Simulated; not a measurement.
# CH₅MgNO: single points with varied inputs

Aim: run CH₅MgNO under a spread of inputs, and see what each costs and gives.

The runs use an electronic-structure code, Gaussian basis; the settings change from run to run.

## 1. The relaxed structure

The structure was relaxed beforehand with PBE0-D4 in a triple-zeta def2 set.

9 atoms, charge 0, spin multiplicity 1.

Atoms are counted from 1 here; the program's logs count them from 0.

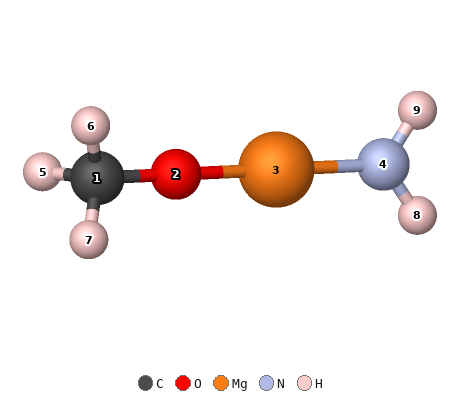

The structure; carbon dark grey, oxygen red, magnesium orange, nitrogen light blue, hydrogen pink; atoms are numbered from 1 in the order of the file.

Geometry (Å):

```xyz
9

C     0.8278    1.5588   -1.2650
O     0.3043    0.5707   -0.4650
Mg   -0.3569   -0.7004    0.5606
N    -1.0632   -2.0569    1.6552
H     1.8897    1.3824   -1.4921
H     0.7605    2.5487   -0.7898
H     0.3001    1.6282   -2.2278
H    -1.5215   -2.8994    1.3432
H    -1.0522   -2.0783    2.6635
```

## 2. wPBEh/def2-SVPD

Options: charge +1, multiplicity 2, coordinates scaled by 1.25, a grid of angular degree 47, the search for lower states set to off.

File in.yaml:

```yaml
crystal:
  periodic: [false, false, false]
  atoms:
    - {symbol: C, position_ang: [1.034691, 1.948500, -1.581242]}
    - {symbol: O, position_ang: [0.380328, 0.713379, -0.581189]}
    - {symbol: Mg, position_ang: [-0.446070, -0.875536, 0.700806]}
    - {symbol: N, position_ang: [-1.328992, -2.571099, 2.069046]}
    - {symbol: H, position_ang: [2.362081, 1.727958, -1.865064]}
    - {symbol: H, position_ang: [0.950598, 3.185827, -0.987266]}
    - {symbol: H, position_ang: [0.375157, 2.035259, -2.784712]}
    - {symbol: H, position_ang: [-1.901841, -3.624225, 1.678978]}
    - {symbol: H, position_ang: [-1.315201, -2.597938, 3.329392]}
basis:
  gaussian: {orbitals: def2-SVPD, final_grid: {core_spheres: 20, valence_spheres: 16, degree: 47}}
total_charge: 1
magnetization: {spin_polarized: true, initial_magnetization: 1}
hamiltonian: {xc: {name: wPBEh}}
scf: {lower_state_search: off}
output: {forces: true}
```

Run with:

```sh
dft run in.yaml --threads 4 --pin off --events-out ev --progress --plain --max-ram 10444MiB
```

The log of the run (excerpt; [...] marks lines left out):

```text
Functional definition: wPBEh
  name "wPBEh"
  cite "Heyd, Scuseria & Ernzerhof, J. Chem. Phys. 118, 8207 (2003) doi:10.1063/1.1564060"
  cite "Krukau, Vydrov, Izmaylov & Scuseria, J. Chem. Phys. 125, 224106 (2006) doi:10.1063/1.2404663"
  cite "Heyd & Scuseria, J. Chem. Phys. 120, 7274 (2004) doi:10.1063/1.1668634"
  cite "Ernzerhof & Perdew, J. Chem. Phys. 109, 3313 (1998) doi:10.1063/1.476928"
  cite "Perdew, Burke & Ernzerhof, Phys. Rev. Lett. 77, 3865 (1996) doi:10.1103/PhysRevLett.77.3865"
  parent pbe
[...]
1057 factors; their error is unknown
164 factors; integrals over basis functions are off by at most 3.6e-6 eV
[...]
mean field -10073.62581942 eV, -370.1989207149 hartree, gradient 1.6e-6 eV, S^2 0.775857; 0 other end points of the search recorded, 0 dependent functions left out
[...]
reference -10073.62587471 eV, -370.1989227466 hartree; 19, 18 occupied and 105, 106 virtual orbitals, 1057 factors
Total energy: -10073.62587471 eV, -370.1989227466 hartree
Atom 0 at     1.034691     1.948500    -1.581242 Å, force     0.245908     0.880946    -0.658669 eV/Å
Atom 1 at     0.380328     0.713379    -0.581189 Å, force     0.766927     1.331173    -1.093781 eV/Å
Atom 2 at    -0.446070    -0.875536     0.700806 Å, force     0.503061     0.955533    -0.772903 eV/Å
Atom 3 at    -1.328992    -2.571099     2.069046 Å, force    -1.376379    -2.655002     2.140145 eV/Å
Atom 4 at     2.362081     1.727958    -1.865064 Å, force    -4.438891     0.317983     1.222271 eV/Å
Atom 5 at     0.950598     3.185827    -0.987266 Å, force     0.122548    -4.390008    -1.602192 eV/Å
Atom 6 at     0.375157     2.035259    -2.784712 Å, force     1.975124    -0.684406     4.186664 eV/Å
Atom 7 at    -1.901841    -3.624225     1.678978 Å, force     2.320160     4.254986     1.719579 eV/Å
Atom 8 at    -1.315201    -2.597938     3.329392 Å, force    -0.118458    -0.011206    -5.141113 eV/Å
Dipole moment:    -0.490293    -0.958931     0.771658 e Å
Checks for a lower state left out: stability, starts, cluster_reference, orbital_swaps, neighbouring_geometries, increment
```

It took 4.9 s on 4 threads of Arm Neoverse N1, shared host; peak memory 0.28 GiB.

Largest force 5.142 eV/Å, ⟨S²⟩ 0.776.

## 3. revPBE0/pcseg-2

File in.yaml:

```yaml
crystal:
  periodic: [false, false, false]
  atoms:
    - {symbol: C, position_ang: [0.827753, 1.558800, -1.264994]}
    - {symbol: O, position_ang: [0.304262, 0.570703, -0.464951]}
    - {symbol: Mg, position_ang: [-0.356856, -0.700429, 0.560645]}
    - {symbol: N, position_ang: [-1.063194, -2.056879, 1.655237]}
    - {symbol: H, position_ang: [1.889665, 1.382367, -1.492051]}
    - {symbol: H, position_ang: [0.760478, 2.548661, -0.789812]}
    - {symbol: H, position_ang: [0.300126, 1.628207, -2.227770]}
    - {symbol: H, position_ang: [-1.521472, -2.899380, 1.343183]}
    - {symbol: H, position_ang: [-1.052161, -2.078350, 2.663514]}
basis:
  gaussian: {orbitals: pcseg-2}
hamiltonian: {xc: {name: revPBE0}}
output: {forces: true}
```

Same command.

The log of the run (excerpt; [...] marks lines left out):

```text
Functional definition: revPBE0
  name "revPBE0"
  cite "Zhang & Yang, Phys. Rev. Lett. 80, 890 (1998) doi:10.1103/PhysRevLett.80.890"
  cite "Adamo & Barone, J. Chem. Phys. 110, 6158 (1999) doi:10.1063/1.478522"
  cite "Perdew, Burke & Ernzerhof, Phys. Rev. Lett. 77, 3865 (1996) doi:10.1103/PhysRevLett.77.3865"
[...]
943 factors; their error is unknown
[...]
mean field -10099.74715678 eV, -371.1588621572 hartree, gradient 4.9e-5 eV, S^2 0.000000; 0 other end points of the search recorded, 0 dependent functions left out
[...]
reference -10099.74720559 eV, -371.1588639510 hartree; 19, 19 occupied and 160, 160 virtual orbitals, 943 factors
Total energy: -10099.74720559 eV, -371.1588639510 hartree
Atom 0 at     0.827753     1.558800    -1.264994 Å, force     0.041740     0.074528    -0.061134 eV/Å
Atom 1 at     0.304262     0.570703    -0.464951 Å, force     0.028187     0.055577    -0.044561 eV/Å
Atom 2 at    -0.356856    -0.700429     0.560645 Å, force    -0.006312    -0.011328     0.009251 eV/Å
Atom 3 at    -1.063194    -2.056879     1.655237 Å, force    -0.063853    -0.124213     0.099972 eV/Å
Atom 4 at     1.889665     1.382367    -1.492051 Å, force    -0.001323     0.012354    -0.007497 eV/Å
Atom 5 at     0.760478     2.548661    -0.789812 Å, force     0.005704     0.005197    -0.010857 eV/Å
Atom 6 at     0.300126     1.628207    -2.227770 Å, force     0.008169     0.010062    -0.003316 eV/Å
Atom 7 at    -1.521472    -2.899380     1.343183 Å, force     0.004121     0.006888     0.038019 eV/Å
Atom 8 at    -1.052161    -2.078350     2.663514 Å, force    -0.016433    -0.029066    -0.019876 eV/Å
Dipole moment:    -0.047091    -0.093582     0.075030 e Å
```

Run time: 2.5 s. Hardware: 4 threads of Arm Neoverse N1, shared host; peak memory 0.31 GiB.

Largest force 0.172 eV/Å, dipole 0.62 D.

## 4. RPBE/aug-cc-pVDZ

Set apart from the defaults: multiplicity 3, restricted open-shell orbitals, relativity set to scalar, high accuracy.

in.yaml, as its differences from that of step 3:

```diff
@@ -13,4 +13,6 @@
 basis:
-  gaussian: {orbitals: pcseg-2}
-hamiltonian: {xc: {name: revPBE0}}
+  gaussian: {orbitals: aug-cc-pVDZ}
+magnetization: {spin_polarized: false, initial_magnetization: 2}
+hamiltonian: {xc: {name: RPBE}, pseudopotentials: {relativity: scalar}}
+accuracy: high
 output: {forces: true}
```

Launched as before.

The log of the run (excerpt; [...] marks lines left out):

```text
Functional definition: RPBE
  name "RPBE"
  cite "Hammer, Hansen & Nørskov, Phys. Rev. B 59, 7413 (1999) doi:10.1103/PhysRevB.59.7413"
  cite "Perdew, Burke & Ernzerhof, Phys. Rev. Lett. 77, 3865 (1996) doi:10.1103/PhysRevLett.77.3865"
[...]
2769 factors; integrals over basis functions are off by at most 3.3e-9 eV
[...]
mean field -10107.97333158 eV, -371.4611685053 hartree, gradient 4.8e-8 eV, S^2 2.000000; 7 other end points of the search recorded, 0 dependent functions left out
[...]
reference -10107.97333904 eV, -371.4611687794 hartree; 20, 18 occupied and 121, 123 virtual orbitals, 2769 factors
Total energy: -10107.97333904 eV, -371.4611687794 hartree
Relativity: scalar
Atom 0 at     0.827753     1.558800    -1.264994 Å, force    -0.451512     0.318757    -0.103934 eV/Å
Atom 1 at     0.304262     0.570703    -0.464951 Å, force     0.827445     1.288299    -1.078708 eV/Å
Atom 2 at    -0.356856    -0.700429     0.560645 Å, force     0.088822     0.162390    -0.131802 eV/Å
Atom 3 at    -1.063194    -2.056879     1.655237 Å, force    -0.426422    -0.809997     0.655123 eV/Å
Atom 4 at     1.889665     1.382367    -1.492051 Å, force     0.537940    -0.164080    -0.051570 eV/Å
Atom 5 at     0.760478     2.548661    -0.789812 Å, force     0.119242     0.390289     0.306076 eV/Å
Atom 6 at     0.300126     1.628207    -2.227770 Å, force    -0.133535    -0.100482    -0.469709 eV/Å
Atom 7 at    -1.521472    -2.899380     1.343183 Å, force    -0.559022    -1.029033    -0.344875 eV/Å
Atom 8 at    -1.052161    -2.078350     2.663514 Å, force    -0.002959    -0.056143     1.219398 eV/Å
Dipole moment:    -0.012999    -0.058655     0.042833 e Å
```

Wall time 51 s (4 threads of Arm Neoverse N1, shared host); peak memory 0.65 GiB.

Largest force 1.873 eV/Å, dipole 0.35 D.

## 5. rPW86-PBE/6-31G

Options: charge +1, multiplicity 2, atoms shaken by 0.08 Å, high accuracy, the search for lower states set to full.

File in.yaml:

```yaml
crystal:
  periodic: [false, false, false]
  atoms:
    - {symbol: C, position_ang: [0.758569, 1.606813, -1.282834]}
    - {symbol: O, position_ang: [0.320975, 0.559493, -0.435398]}
    - {symbol: Mg, position_ang: [-0.407892, -0.589811, 0.543810]}
    - {symbol: N, position_ang: [-0.979003, -2.075151, 1.531071]}
    - {symbol: H, position_ang: [1.806442, 1.393385, -1.504430]}
    - {symbol: H, position_ang: [0.722511, 2.521884, -0.893266]}
    - {symbol: H, position_ang: [0.335588, 1.786678, -2.216163]}
    - {symbol: H, position_ang: [-1.478424, -2.854938, 1.220128]}
    - {symbol: H, position_ang: [-0.987439, -2.143971, 2.648492]}
basis:
  gaussian: {orbitals: 6-31G}
total_charge: 1
magnetization: {spin_polarized: true, initial_magnetization: 1}
hamiltonian: {xc: {name: rPW86-PBE}}
accuracy: high
scf: {lower_state_search: full}
```

The command is unchanged.

The log of the run (excerpt; [...] marks lines left out):

```text
Functional definition: rPW86-PBE
  name "rPW86-PBE"
  cite "Murray, Lee & Langreth, J. Chem. Theory Comput. 5, 2754 (2009) doi:10.1021/ct900365q"
  cite "Perdew, Burke & Ernzerhof, Phys. Rev. Lett. 77, 3865 (1996) doi:10.1103/PhysRevLett.77.3865"
  parent pbe
[...]
1229 factors; integrals over basis functions are off by at most 4.3e-9 eV
[...]
mean field -10106.62052571 eV, -371.4114538065 hartree, gradient 1.7e-8 eV, S^2 0.754777; 9 other end points of the search recorded, 0 dependent functions left out
reference -10106.62054057 eV, -371.4114543525 hartree; 19, 18 occupied and 31, 32 virtual orbitals, 1229 factors
Total energy: -10106.62054057 eV, -371.4114543525 hartree
```

Run time: 20 s. Hardware: 4 threads of Arm Neoverse N1, shared host; peak memory 0.54 GiB.

⟨S²⟩ 0.755.

## 6. RPA/STO-3G

Options: coordinates scaled by 0.96.

File in.yaml:

```yaml
crystal:
  periodic: [false, false, false]
  atoms:
    - {symbol: C, position_ang: [0.794642, 1.496448, -1.214394]}
    - {symbol: O, position_ang: [0.292092, 0.547875, -0.446353]}
    - {symbol: Mg, position_ang: [-0.342581, -0.672412, 0.538219]}
    - {symbol: N, position_ang: [-1.020666, -1.974604, 1.589027]}
    - {symbol: H, position_ang: [1.814078, 1.327072, -1.432369]}
    - {symbol: H, position_ang: [0.730059, 2.446715, -0.758220]}
    - {symbol: H, position_ang: [0.288121, 1.563079, -2.138659]}
    - {symbol: H, position_ang: [-1.460614, -2.783404, 1.289455]}
    - {symbol: H, position_ang: [-1.010075, -1.995216, 2.556973]}
basis:
  gaussian: {orbitals: STO-3G}
hamiltonian: {xc: {name: HSE06}}
correlation: {method: rpa}
```

Launched as before.

The log of the run (excerpt; [...] marks lines left out):

```text
Functional definition: HSE06
  name "HSE06"
  cite "Heyd, Scuseria & Ernzerhof, J. Chem. Phys. 118, 8207 (2003) doi:10.1063/1.1564060"
  cite "Krukau, Vydrov, Izmaylov & Scuseria, J. Chem. Phys. 125, 224106 (2006) doi:10.1063/1.2404663"
  cite "Heyd & Scuseria, J. Chem. Phys. 120, 7274 (2004) doi:10.1063/1.1668634"
  cite "Ernzerhof & Perdew, J. Chem. Phys. 109, 3313 (1998) doi:10.1063/1.476928"
  cite "Perdew, Burke & Ernzerhof, Phys. Rev. Lett. 77, 3865 (1996) doi:10.1103/PhysRevLett.77.3865"
  parent pbe
[...]
  # The whole range is PBE's own exchange, as in plane waves. The composition of these papers is wPBEh.
[...]
363 factors; integrals over basis functions are off by at most 2.6e-4 eV
65 factors; integrals over basis functions are off by at most 2.5e-7 eV
[...]
mean field -9962.08342917 eV, -366.0998134795 hartree, gradient 4.1e-6 eV, S^2 0.000000; 0 other end points of the search recorded, 0 dependent functions left out
4 core orbitals not correlated: weight in the atoms' cores, before any rotation towards them, 1.000 or more for the frozen orbitals, at most 0.000 for the correlated occupied ones
reference -9932.36427138 eV, -365.0076545747 hartree; 15, 15 occupied and 10, 10 virtual orbitals, 363 factors
Total energy: -9939.87465299 eV, -365.2836560085 hartree
```

Run time: 0.85 s. Hardware: 4 threads of Arm Neoverse N1, shared host.

## 7. BHLYP/STO-3G

File in.yaml:

```yaml
crystal:
  periodic: [false, false, false]
  atoms:
    - {symbol: C, position_ang: [0.827753, 1.558800, -1.264994]}
    - {symbol: O, position_ang: [0.304262, 0.570703, -0.464951]}
    - {symbol: Mg, position_ang: [-0.356856, -0.700429, 0.560645]}
    - {symbol: N, position_ang: [-1.063194, -2.056879, 1.655237]}
    - {symbol: H, position_ang: [1.889665, 1.382367, -1.492051]}
    - {symbol: H, position_ang: [0.760478, 2.548661, -0.789812]}
    - {symbol: H, position_ang: [0.300126, 1.628207, -2.227770]}
    - {symbol: H, position_ang: [-1.521472, -2.899380, 1.343183]}
    - {symbol: H, position_ang: [-1.052161, -2.078350, 2.663514]}
basis:
  gaussian: {orbitals: STO-3G}
hamiltonian: {xc: {name: BHLYP}}
```

The command is unchanged.

The log of the run:

```text
Functional definition: BHLYP
  name "BHLYP"
  cite "Becke, J. Chem. Phys. 98, 1372 (1993) doi:10.1063/1.464304"
  cite "Becke, Phys. Rev. A 38, 3098 (1988) doi:10.1103/PhysRevA.38.3098"
  cite "Lee, Yang & Parr, Phys. Rev. B 37, 785 (1988) doi:10.1103/PhysRevB.37.785"
  parameter a = 0.5
  exchange = (1 - a)*b88_x + a*exact_x
  correlation = lyp_c
361 factors; integrals over basis functions are off by at most 2.6e-4 eV
mean field evaluation 1: about -9964.4466 eV, gradient 3.4e1 eV
mean field evaluation 2: about -9966.3166 eV, gradient 2.4e1 eV
mean field evaluation 4: about -9967.9307 eV, gradient 5.5e-1 eV
mean field evaluation 8: about -9968.2891 eV, gradient 6.4e-3 eV
mean field -9968.28916171 eV, -366.3278699438 hartree, gradient 1.4e-5 eV, S^2 0.000000; 0 other end points of the search recorded, 0 dependent functions left out
reference -9968.28929774 eV, -366.3278749427 hartree; 19, 19 occupied and 10, 10 virtual orbitals, 361 factors
Total energy: -9968.28929774 eV, -366.3278749427 hartree
```

Run time: 0.5 s. Hardware: 4 threads of Arm Neoverse N1, shared host.

## 8. r2SCAN/cc-pVTZ

Options: charge +1, multiplicity 2.

in.yaml, as its differences from that of step 7:

```diff
@@ -13,3 +13,5 @@
 basis:
-  gaussian: {orbitals: STO-3G}
-hamiltonian: {xc: {name: BHLYP}}
+  gaussian: {orbitals: cc-pVTZ}
+total_charge: 1
+magnetization: {spin_polarized: true, initial_magnetization: 1}
+hamiltonian: {xc: {name: r2SCAN}}
```

Same command.

The log of the run (excerpt; [...] marks lines left out):

```text
Functional definition: r2SCAN
  name "r2SCAN"
  cite "Furness, Kaplan, Ning, Perdew & Sun, J. Phys. Chem. Lett. 11, 8208 (2020) doi:10.1021/acs.jpclett.0c02405"
  cite "Furness, Kaplan, Ning, Perdew & Sun, J. Phys. Chem. Lett. 11, 9248 (2020) doi:10.1021/acs.jpclett.0c03077"
  parent r2scan
[...]
1080 factors; their error is unknown
[...]
mean field -10091.86837988 eV, -370.8693224464 hartree, gradient 4.1e-6 eV, S^2 0.759110; 4 other end points of the search recorded, 0 dependent functions left out
reference -10091.86840352 eV, -370.8693233152 hartree; 19, 18 occupied and 175, 176 virtual orbitals, 1080 factors
Total energy: -10091.86840352 eV, -370.8693233152 hartree
```

Run time: 29 s. Hardware: 4 threads of Arm Neoverse N1, shared host; peak memory 0.49 GiB.

⟨S²⟩ 0.759.

## 9. CAM-B3LYP/cc-pVDZ

Set apart from the defaults: D3(BJ) dispersion.

in.yaml, as its differences from that of step 8:

```diff
@@ -13,5 +13,4 @@
 basis:
-  gaussian: {orbitals: cc-pVTZ}
-total_charge: 1
-magnetization: {spin_polarized: true, initial_magnetization: 1}
-hamiltonian: {xc: {name: r2SCAN}}
+  gaussian: {orbitals: cc-pVDZ}
+hamiltonian: {xc: {name: CAM-B3LYP}, dispersion: d3bj}
+output: {forces: true}
```

The command is unchanged.

The log of the run (excerpt; [...] marks lines left out):

```text
Functional definition: CAM-B3LYP
  name "CAM-B3LYP"
  cite "Yanai, Tew & Handy, Chem. Phys. Lett. 393, 51 (2004) doi:10.1016/j.cplett.2004.06.011"
  cite "Iikura, Tsuneda, Yanai & Hirao, J. Chem. Phys. 115, 3540 (2001) doi:10.1063/1.1383587"
  cite "Becke, Phys. Rev. A 38, 3098 (1988) doi:10.1103/PhysRevA.38.3098"
  cite "Lee, Yang & Parr, Phys. Rev. B 37, 785 (1988) doi:10.1103/PhysRevB.37.785"
  cite "Vosko, Wilk & Nusair, Can. J. Phys. 58, 1200 (1980) doi:10.1139/p80-159"
[...]
  # Exact exchange under (alpha + beta erf(omega r))/r, Becke's under what is left of 1/r.
[...]
772 factors; integrals over basis functions are off by at most 1.4e-3 eV
279 factors; integrals over basis functions are off by at most 4.0e-5 eV
[...]
mean field -10099.17366172 eV, -371.1377866023 hartree, gradient 5.4e-5 eV, S^2 0.000000; 0 other end points of the search recorded, 0 dependent functions left out
[...]
Total energy: -10099.27011074 eV, -371.1413310384 hartree
Atom 0 at     0.827753     1.558800    -1.264994 Å, force    -0.062352    -0.121679     0.097702 eV/Å
Atom 1 at     0.304262     0.570703    -0.464951 Å, force    -0.107566    -0.198907     0.161691 eV/Å
Atom 2 at    -0.356856    -0.700429     0.560645 Å, force    -0.020159    -0.038833     0.031361 eV/Å
Atom 3 at    -1.063194    -2.056879     1.655237 Å, force     0.204231     0.393474    -0.317269 eV/Å
Atom 4 at     1.889665     1.382367    -1.492051 Å, force     0.277556    -0.014360    -0.079725 eV/Å
Atom 5 at     0.760478     2.548661    -0.789812 Å, force    -0.002163     0.271585     0.093650 eV/Å
Atom 6 at     0.300126     1.628207    -2.227770 Å, force    -0.114953     0.045691    -0.258993 eV/Å
Atom 7 at    -1.521472    -2.899380     1.343183 Å, force    -0.170768    -0.314512    -0.098983 eV/Å
Atom 8 at    -1.052161    -2.078350     2.663514 Å, force    -0.003828    -0.022459     0.370566 eV/Å
Dipole moment:    -0.055186    -0.108528     0.087162 e Å
```

Run time: 1.8 s. Hardware: 4 threads of Arm Neoverse N1, shared host.

Largest force 0.545 eV/Å, dipole 0.72 D.

## 10. All runs side by side

```csv
level,charge,multiplicity,geometry,functions,energy (eV),time
wPBEh/def2-SVPD,1,2,scaled,124,-10073.626,4.9 s
revPBE0/pcseg-2,0,1,relaxed,179,-10099.747,2.5 s
RPBE/aug-cc-pVDZ,0,3,relaxed,141,-10107.973,51 s
rPW86-PBE/6-31G,1,2,shaken,50,-10106.621,20 s
RPA/STO-3G,0,1,scaled,29,-9939.875,0.85 s
BHLYP/STO-3G,0,1,relaxed,29,-9968.289,0.5 s
r2SCAN/cc-pVTZ,1,2,relaxed,194,-10091.868,29 s
CAM-B3LYP/cc-pVDZ,0,1,relaxed,85,-10099.270,1.8 s
```

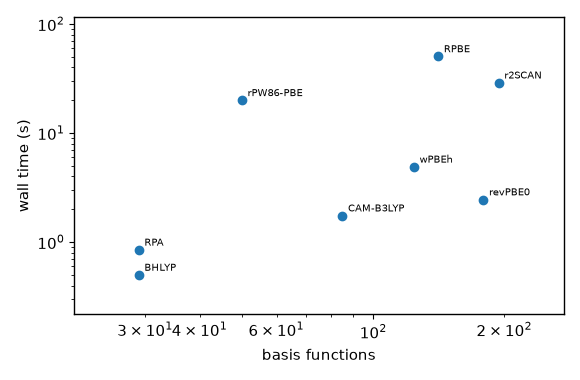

Wall time against the number of basis functions (shared host).

## 11. Outcome

| quantity | value |
| --- | --- |
| runs | 8 |
| quickest | BHLYP/STO-3G, 0.5 s |
| slowest | RPBE/aug-cc-pVDZ, 51 s |
| spread of total energies, same state and geometry | 131.5 eV |
| dipole, same state and geometry | 0.62 to 0.72 D |

In words: RPBE/aug-cc-pVDZ took 101 times as long as BHLYP/STO-3G. The jobs differ in tasks and options as well as level. The totals spread over 131 eV; they can't be compared across methods or bases. At the PBE0-D4/def2-TZVP geometry and in the same state, runs without warnings or point charges leave forces up to 0.55 eV/Å (CAM-B3LYP/cc-pVDZ).
